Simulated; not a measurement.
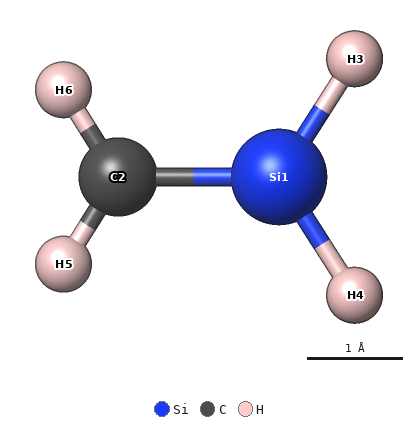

Fig. 1: The structure as given in the input (ball-and-stick view, seen on its broad side; atoms are numbered from 1 in the order of the input). Bond lengths as drawn: C–H 1.08 Å, C–Si 1.70 Å and H–Si 1.48 Å.

Single-point calculation of CH4Si

System: CH4Si.
Method: RKS BLYP-D4/def2-TZVPP.

The geometry comes from this level: PBE0-D4/def2-TZVP.

The input:
```yaml
crystal:
  periodic: [false, false, false]
  atoms:
    - {symbol: Si, position_ang: [-1.462746, 0.389190, 0.006069]}
    - {symbol: C, position_ang: [-1.523340, -0.614177, -1.363335]}
    - {symbol: H, position_ang: [-1.391173, -0.144090, 1.382870]}
    - {symbol: H, position_ang: [-1.477416, 1.864493, -0.085231]}
    - {symbol: H, position_ang: [-1.575663, -0.214180, -2.369242]}
    - {symbol: H, position_ang: [-1.512146, -1.695212, -1.287201]}
basis:
  gaussian: {orbitals: def2-TZVPP}
hamiltonian: {xc: {name: BLYP}, dispersion: d4}
```

Command:
```bash
dft run in.yaml --threads 4 --pin off --events-out ev --progress --plain --max-ram 9574MiB
```

What the program printed:
```
Functional definition: BLYP
  name "BLYP"
  cite "Becke, Phys. Rev. A 38, 3098 (1988) doi:10.1103/PhysRevA.38.3098"
  cite "Lee, Yang & Parr, Phys. Rev. B 37, 785 (1988) doi:10.1103/PhysRevB.37.785"
  parameter beta = 0.0042
  parameter a = 0.04918
  parameter b = 0.132
  parameter c = 0.2533
  parameter d = 0.349
  exchange = b88_x(beta = beta)
  correlation = lyp_c(a = a, b = b, c = c, d = d)
704 factors; their error is unknown
mean field evaluation 1: about -8963.7426 eV, gradient 7.6e1 eV
mean field evaluation 2: about -8918.2462 eV, gradient 1.2e2 eV
mean field evaluation 4: about -8977.8146 eV, gradient 9.3e0 eV
mean field evaluation 8: about -8978.1529 eV, gradient 2.8e-1 eV
mean field -8978.15302201 eV, -329.9410379483 hartree, gradient 7.7e-5 eV, S^2 0.000000; 0 other end points of the search recorded, 0 dependent functions left out
reference -8978.15331941 eV, -329.9410488775 hartree; 12, 12 occupied and 117, 117 virtual orbitals, 704 factors
Total energy: -8978.33967563 eV, -329.9478973420 hartree
```

Key numbers:

| quantity | value |
| --- | --- |
| outcome | converged |
| total energy | −8978.3397 eV |
| mean-field energy | −8978.1533 eV |
| dispersion energy | −0.1864 eV |
| SCF solution under orbital rotations | stable |
| hardware | 4 threads of Arm Neoverse V2, 23 GiB of memory available, shared host |
| peak memory | 0.51 GiB |
